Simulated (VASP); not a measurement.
# GaSb and InSb: how the bands change down the column

GaSb and InSb in one structure type (F4̄3m), both calculated in VASP with the TB-mBJ functional. They differ in one element alone, Ga and In, which stand in one column of the periodic table. Each panel has its zero at its own valence-band top.

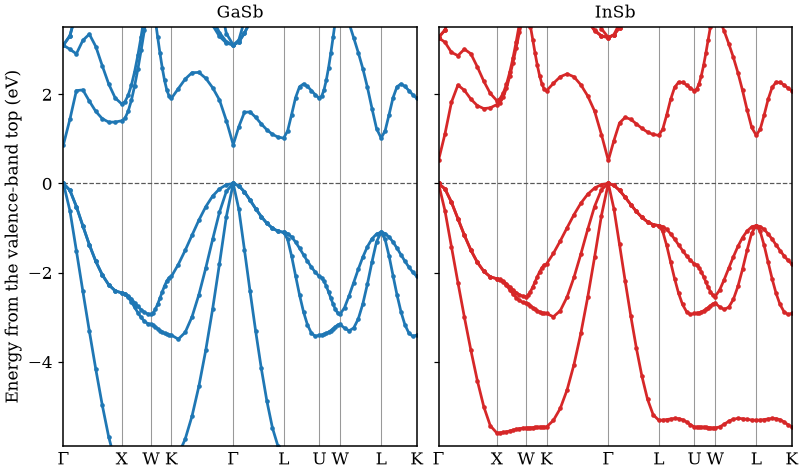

| compound | a (Å) | gap on the path (eV) | kind | valence top | conduction bottom |
| --- | --- | --- | --- | --- | --- |
| GaSb | 6.12 | 0.87 | direct | Γ | Γ |
| InSb | 6.48 | 0.52 | direct | Γ | Γ |

From GaSb to InSb the gap falls, from 0.87 to 0.52 eV. Both gaps are direct on this path. Spin–orbit coupling is left out, which matters most for the heaviest of them.

Measured cost of the runs behind these results (VASP, SCF and bands, TB-mBJ, 2 atoms, k-mesh 6×6×6, cutoff 350 eV), on shared hosts:

| formula | hardware | wall time |
| --- | --- | --- |
| GaSb | 4 MPI ranks of Intel Xeon Platinum 8488C (Sapphire Rapids) | 50 s |
| InSb | 4 MPI ranks of Intel Xeon 6975P-C (Granite Rapids) | 15 s |
